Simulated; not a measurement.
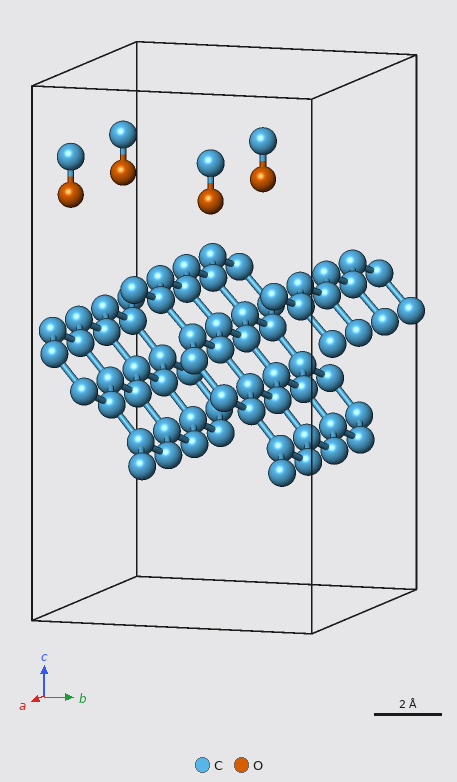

Fig. 1: The input geometry (ball-and-stick view of the 2 × 2 repeat of the cell, with the vacuum cut short, seen slightly off an axis). An atom can appear more than once, as a periodic image. Near neighbours in the periodic cell (some may lie outside the picture): C has 2 C at 1.38 to 1.42 Å; C has 3 C at 1.38 to 1.47 Å; O has 1 C at 1.15 Å; C has 1 O at 1.15 Å.

**Single-point calculation of C₁₇O (part 1 of 2)**

- system: C₁₇O (slab, 18 atoms in the cell)
- method: DFT PBE+D3(BJ), scalar-relativistic, plane waves, PAW, PAW set soft_1, no spin polarisation

The structure derives from a Materials Project entry. Figures and captions count atoms from 1; the log counts them from 0 in places.

The input
```yaml
crystal:
  lattice:
    - [4.9298867171, 0.0, 0.0]
    - [-0.0081547491, 4.4132984231, 0.0]
    - [0.0, 0.0, 23.6650391378]
  atoms:
    - { symbol: C, position: [0.3745684083, 0.7405378938, 0.1690257082] }
    - { symbol: C, position: [0.8745684082, 0.7405378938, 0.1690257082] }
    - { symbol: C, position: [0.124397409, 0.6365956393, 0.1920113721] }
    - { symbol: C, position: [0.624397409, 0.6365956393, 0.1920113721] }
    - { symbol: C, position: [0.1240513168, 0.4291046604, 0.2380452023] }
    - { symbol: C, position: [0.6240513168, 0.4291046604, 0.2380452023] }
    - { symbol: C, position: [0.3738803176, 0.3251624058, 0.2610308662] }
    - { symbol: C, position: [0.8738803176, 0.3251624058, 0.2610308662] }
    - { symbol: C, position: [0.3735338579, 0.1126520035, 0.3070664097] }
    - { symbol: C, position: [0.8735338579, 0.1126520035, 0.3070664097] }
    - { symbol: C, position: [0.123363838, 0.0072948125, 0.3289983306] }
    - { symbol: C, position: [0.623363838, 0.0072948125, 0.3289983306] }
    - { symbol: C, position: [0.1229920159, 0.7810468122, 0.3748119352] }
    - { symbol: C, position: [0.6229920159, 0.7810468122, 0.3748119352] }
    - { symbol: C, position: [0.3728273259, 0.682679341, 0.3936202718] }
    - { symbol: C, position: [0.8728273259, 0.682679341, 0.3936202718] }
    - { symbol: O, position: [0.7478273259, 1.182679341, 0.5077126248] }
    - { symbol: C, position: [0.7478273259, 1.182679341, 0.556307516] }
basis:
  ecutwfc: 420
kpoints:
  mp_grid: { grid: [6, 6, 1] }
hamiltonian:
  xc: pbe
  pseudopotentials: { kind: paw, paw: { folder: soft_1 } }
  dispersion: d3bj
scf:
  occupations: { method: gaussian, width: 0.05 }
output:
  forces: true
  eigenvalues: true
  write_density: true
  write_potential: true
  elf: true
  volumetric_format: npy
efield:
  axis: 3
  dipole_correction: true
  ramp_width: 0.04
```

Machine: 1 thread of Intel Xeon @ 2.50GHz (Skylake/Cascade Lake), 32 GiB of memory available, shared host.

Run as:
```bash
dft run input.yaml --threads 1 --pin off --max-ram 3072MiB --backend cpu --events-out ev --progress --plain --runs-dir out
```

What the program printed
```
Engine: dft, x86_64-unknown-linux-gnu
Pseudopotentials: kind: paw
Pseudopotential: C, paw, valence charge 4, recommended cutoff 420 eV (normal), [file]
Pseudopotential: O, paw, valence charge 6, recommended cutoff 420 eV (normal), [file]
Functional definition: PBE
  parameter kappa = 0.804
  parameter beta = 0.06672455060314922
  exchange = pbe_x(kappa = kappa, mu = beta*pi^2/3)
  correlation = pbe_c(beta = beta)
Crystal: 18 atoms, lattice volume = 514.882 Å³
Basis set: ecut = 420 eV, 10025 PW (Γ), exchange–correlation on 72×60×320 points (8 copies of the dense FFT grid, shifted against one another)
Bands: 55, of which v1, the nominal top of the filled ones, is band 37 counted from 1 (36 counted from 0)
Symmetry: 1 space group operations
Space group: P1 (ITA 1), of the structure as read, at distance tolerance 8.0e-5 Å
k-points: 20 of 36 (time reversal used)
Non-local potential: C, projectors of the file, l = 0: 2, l = 1: 2, l = 2: 1
Non-local potential: O, projectors of the file, l = 0: 2, l = 1: 2, l = 2: 1
PAW form: soft (Blöchl's): semilocal exchange-correlation on the pseudo side does not see the compensation charge
PAW one-centre angular grid: C, 110 points (default); XC on 64 Gauss nodes
PAW one-centre angular grid: O, 110 points (default); XC on 64 Gauss nodes
Initial wavefunctions: pseudopotential atomic-orbital guess
Functional: x = pbe(κ = 0.804, μ = 0.2195149727645171), c = pbe(β = 0.06672455060314922)
SCF iter   1: F=—  HF=-4829.105523 eV  |F-HF|=—  |Δ(HF+E_count)|=         —  Δρ=7.14e-2  dr2=2.80e1  ethr=3.10e-3  p=-0.000 e·Å  D=-6.16e-8 V/Å  ΔV_dip=0.00 eV  dr2_dipole=2.36e0  V_vac-E_F(+/−)=8.69/8.69 eV  ⟨swp⟩=8.7  Hψ=6050  notcnv=0  defer=115
efield: sawtooth ramp at fractional position 0.8427 (placed from the atoms, in the widest stretch of the axis that holds none; the zero of the levels goes with the place), width 0.0400; the density the first Hamiltonian is built on has a dipole p = -0.000 e·Å; the dipole correction subtracts the counter field D = -6.16e-8 V/Å, which shifts the + side's vacuum level by +0.00 eV against the − side's; the planar-averaged density in the ramp window peaks in size at 4.6e-7 e/Å³
preconditioner: auto → LDOS  [metal: Δε(μ)=0.015 eV  Ē_g=14.011 eV  σ=0.050 eV  W_gap=0.17  n_scr=70 (ndim 8)  ℏωp=13.9 eV  f_vac=0.566  D(μ)=16.87/eV (n_scr^D=122)  β→1.0]
SCF iter   2: F=—  HF=-4822.940577 eV  |F-HF|=—  |Δ(HF+E_count)|=    6.16e0  Δρ=5.24e-2  dr2=1.39e1  ethr=3.10e-3  p=0.332 e·Å  D=1.17e-1 V/Å  ΔV_dip=-2.76 eV  dr2_dipole=7.34e-1  V_vac-E_F(+/−)=5.29/8.06 eV  ⟨swp⟩=4.5  Hψ=3140  notcnv=0  defer=210
SCF iter   3: F=—  HF=-4825.186129 eV  |F-HF|=—  |Δ(HF+E_count)|=    2.25e0  Δρ=7.49e-2  dr2=1.02e2  ethr=3.10e-3  p=-0.259 e·Å  D=-9.10e-2 V/Å  ΔV_dip=2.15 eV  dr2_dipole=4.31e1  V_vac-E_F(+/−)=9.65/7.50 eV  ⟨swp⟩=4.3  Hψ=3412  notcnv=0  defer=217  recentre
SCF iter   4: F=—  HF=-4820.772200 eV  |F-HF|=—  |Δ(HF+E_count)|=    4.41e0  Δρ=2.11e-2  dr2=4.40e0  ethr=3.10e-3  p=0.120 e·Å  D=4.21e-2 V/Å  ΔV_dip=-1.00 eV  dr2_dipole=6.35e-1  V_vac-E_F(+/−)=6.26/7.26 eV  ⟨swp⟩=3.2  Hψ=2457  notcnv=0  defer=191
SCF iter   5: F=—  HF=-4820.460753 eV  |F-HF|=—  |Δ(HF+E_count)|=   3.11e-1  Δρ=7.69e-3  dr2=7.72e-1  ethr=3.10e-3  p=0.187 e·Å  D=6.57e-2 V/Å  ΔV_dip=-1.55 eV  dr2_dipole=2.34e-1  V_vac-E_F(+/−)=5.76/7.31 eV  ⟨swp⟩=2.0  Hψ=2170  notcnv=0  defer=186
SCF iter   6: F=—  HF=-4820.462743 eV  |F-HF|=—  |Δ(HF+E_count)|=   1.99e-3  Δρ=4.34e-3  dr2=2.69e-1  ethr=1.04e-3  p=0.190 e·Å  D=6.69e-2 V/Å  ΔV_dip=-1.58 eV  dr2_dipole=1.03e-1  V_vac-E_F(+/−)=5.22/6.80 eV  ⟨swp⟩=2.0  Hψ=1315  notcnv=0  defer=197
SCF iter   7: F=—  HF=-4820.451415 eV  |F-HF|=—  |Δ(HF+E_count)|=   1.13e-2  Δρ=3.17e-3  dr2=1.35e-1  ethr=3.63e-4  p=0.159 e·Å  D=5.59e-2 V/Å  ΔV_dip=-1.32 eV  dr2_dipole=5.77e-2  V_vac-E_F(+/−)=5.17/6.49 eV  ⟨swp⟩=2.0  Hψ=1327  notcnv=0  defer=197
SCF iter   8: F=—  HF=-4820.449707 eV  |F-HF|=—  |Δ(HF+E_count)|=   1.71e-3  Δρ=2.44e-3  dr2=7.03e-2  ethr=1.82e-4  p=0.138 e·Å  D=4.85e-2 V/Å  ΔV_dip=-1.15 eV  dr2_dipole=2.46e-2  V_vac-E_F(+/−)=5.20/6.35 eV  ⟨swp⟩=2.0  Hψ=1249  notcnv=0  defer=197
SCF iter   9: F=—  HF=-4820.441643 eV  |F-HF|=—  |Δ(HF+E_count)|=   8.06e-3  Δρ=1.77e-3  dr2=4.49e-2  ethr=9.50e-5  p=0.118 e·Å  D=4.13e-2 V/Å  ΔV_dip=-0.98 eV  dr2_dipole=1.90e-2  V_vac-E_F(+/−)=5.32/6.30 eV  ⟨swp⟩=1.0  Hψ=901  notcnv=0  defer=197
SCF iter  10: F=—  HF=-4820.434308 eV  |F-HF|=—  |Δ(HF+E_count)|=   7.34e-3  Δρ=9.58e-4  dr2=1.39e-2  ethr=6.06e-5  p=0.094 e·Å  D=3.31e-2 V/Å  ΔV_dip=-0.78 eV  dr2_dipole=2.50e-3  V_vac-E_F(+/−)=5.51/6.29 eV  ⟨swp⟩=1.1  Hψ=1021  notcnv=0  defer=197
SCF iter  11: F=—  HF=-4820.427236 eV  |F-HF|=—  |Δ(HF+E_count)|=   7.07e-3  Δρ=5.14e-4  dr2=4.62e-3  ethr=1.87e-5  p=0.046 e·Å  D=1.61e-2 V/Å  ΔV_dip=-0.38 eV  dr2_dipole=6.10e-4  V_vac-E_F(+/−)=5.97/6.35 eV  ⟨swp⟩=2.0  Hψ=1769  notcnv=0  defer=197
SCF iter  12: F=—  HF=-4820.427175 eV  |F-HF|=—  |Δ(HF+E_count)|=   6.03e-5  Δρ=3.94e-4  dr2=1.92e-3  ethr=6.25e-6  p=0.046 e·Å  D=1.60e-2 V/Å  ΔV_dip=-0.38 eV  dr2_dipole=1.05e-4  V_vac-E_F(+/−)=5.99/6.37 eV  ⟨swp⟩=2.1  Hψ=1349  notcnv=0  defer=197
SCF iter  13: F=—  HF=-4820.427063 eV  |F-HF|=—  |Δ(HF+E_count)|=   1.12e-4  Δρ=1.42e-4  dr2=4.81e-4  ethr=2.60e-6  p=0.042 e·Å  D=1.49e-2 V/Å  ΔV_dip=-0.35 eV  dr2_dipole=5.90e-5  V_vac-E_F(+/−)=6.01/6.37 eV  ⟨swp⟩=2.0  Hψ=1217  notcnv=0  defer=197
SCF iter  14: F=—  HF=-4820.427054 eV  |F-HF|=—  |Δ(HF+E_count)|=   8.78e-6  Δρ=1.13e-4  dr2=1.13e-4  ethr=6.50e-7  p=0.040 e·Å  D=1.39e-2 V/Å  ΔV_dip=-0.33 eV  dr2_dipole=4.62e-6  V_vac-E_F(+/−)=6.02/6.35 eV  ⟨swp⟩=2.0  Hψ=1008  notcnv=0  defer=197
SCF iter  15: F=—  HF=-4820.427044 eV  |F-HF|=—  |Δ(HF+E_count)|=   9.76e-6  Δρ=2.47e-5  dr2=3.10e-6  ethr=1.52e-7  p=0.038 e·Å  D=1.35e-2 V/Å  ΔV_dip=-0.32 eV  dr2_dipole=9.73e-9  V_vac-E_F(+/−)=6.02/6.34 eV  ⟨swp⟩=2.0  Hψ=1522  notcnv=0  defer=197
SCF iter  16: F=—  HF=-4820.427173 eV  |F-HF|=—  |Δ(HF+E_count)|=   1.29e-4  Δρ=1.36e-5  dr2=1.10e-6  ethr=4.19e-9  p=0.039 e·Å  D=1.35e-2 V/Å  ΔV_dip=-0.32 eV  dr2_dipole=2.72e-8  V_vac-E_F(+/−)=6.02/6.34 eV  ⟨swp⟩=2.6  Hψ=1665  notcnv=0  defer=197
SCF iter  17: F=—  HF=-4820.427174 eV  |F-HF|=—  |Δ(HF+E_count)|=   4.40e-7  Δρ=4.97e-6  dr2=1.99e-7  ethr=1.49e-9  p=0.038 e·Å  D=1.35e-2 V/Å  ΔV_dip=-0.32 eV  dr2_dipole=2.25e-8  V_vac-E_F(+/−)=6.02/6.34 eV  ⟨swp⟩=2.0  Hψ=1563  notcnv=0  defer=197
SCF iter  18: F=-4820.427174 eV  HF=-4820.427174 eV  |F-HF|=4.22e-8  |Δ(HF+E_count)|=   1.52e-7  Δρ=2.87e-6  dr2=7.28e-8  ethr=1.35e-10  p=0.038 e·Å  D=1.35e-2 V/Å  ΔV_dip=-0.32 eV  dr2_dipole=1.06e-8  V_vac-E_F(+/−)=6.02/6.34 eV  ⟨swp⟩=33.7  Hψ=11671  notcnv=0
SCF 1 converged in 18 iterations: F = -4820.427174 eV  dr2 = 7.28e-8
  greatest PAW one-centre occupation: 0.892 electrons in one spin orbital (limit 2), on the O atom at site 16 (counted from 0), in its partial waves of l = 0
```

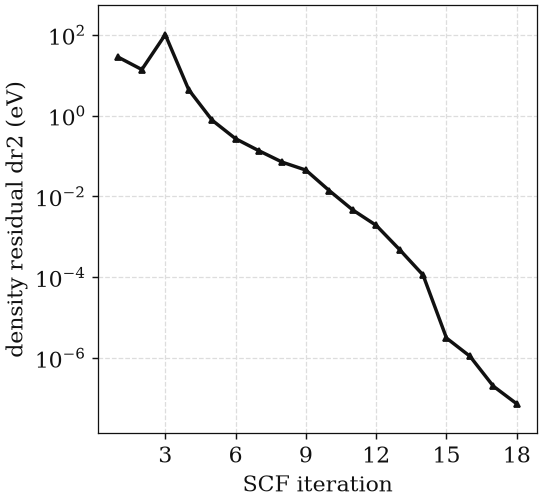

Fig. 2: Convergence of the self-consistent field: density residual dr2 against the SCF iteration. The residual comes down, with one marked jump up, by a factor of about 7, at step 3.

```
WARN: The output density's exchange-correlation potential varies sharply where the density is thin. Do not read a vacuum level from v_tot or v_xc, or from such a field of the output density. On a cell that repeats whose density bears no net charge and no dipole along the vacuum's axis use v_es (v_loc + v_h of the components); under efield.dipole_correction with no amplitude use v_es + v_field, which holds any external_charges[].barrier, or the levels of the report's work_function block, which leave it out; under a non-zero efield.amplitude the vacuum is tilted and has no level; on a cell that repeats and bears such a dipole with no correction it is tilted too, and efield.dipole_correction with no amplitude gives each side of its ramp a level where efield: is served; in a cell that repeats whose density bears a net charge (total_charge, or a fill off its count) it is curved and has none; of a slab under crystal.periodic whose density bears no net charge use v_es, which has a level on each side, short of where the two are joined; of another it falls or rises all the way out and has none; of a slab beside external_charges read slab_vacuum_level instead, which it has where they leave it neutral. The grid or the basis barely resolves most such structure, and the values can differ between equally converged runs; as a rule a tighter scf.convergence.dr2_threshold does not remove it. Where the density itself ripples (under the LDA too) a higher basis.ecutwfc lessens it. The files hold the spikes' plane waves up to the density's cutoff. Files: v_tot_of_output_density and the like, and their columns of v_z.tsv (output.write_potential); v_xc_of_output_density and the like, and their columns of v_comp_z.tsv (output.write_potential_components). Measured: with its Gaussian average of σ = 0.25 Å subtracted twice, the exchange-correlation potential is over 0.1 eV at 1715 of the grid points where the equally averaged density (valence and model cores) is under 1e-3 e/Å³, and 1.72 eV at the most among them, at an averaged density of 2.0e-4 e/Å³. The input density's (outcome.potential() and, of a run that writes arrays, v_tot and v_xc) is over 0.1 eV, so measured, at 1815 points of its own thin density, 1.72 eV at the most. See output.write_potential in the manual, Limitations
SCF converged after 18 iterations
Free energy (F): -4820.427174 eV
Harris-Foulkes:  -4820.427174 eV  (|F-HF|=4.22e-8)
Internal energy: -4820.403619 eV  (E = F + TS)
E sigma→0 (E₀):  -4820.415396 eV
Entropy (-TS):   -0.023555 eV (-1.309 meV/atom)
Fermi energy:    -2.194366 eV
Dipole field:    D = 0.013399 V/Å  (p = 0.038125 e·Å, saw-weighted, corrected)
Work function:   Φ+ = 6.0230 eV   Φ− = 6.3401 eV
Levels:          The Fermi level and band energies are counted from a zero that moves with the ramp; work functions are not
```
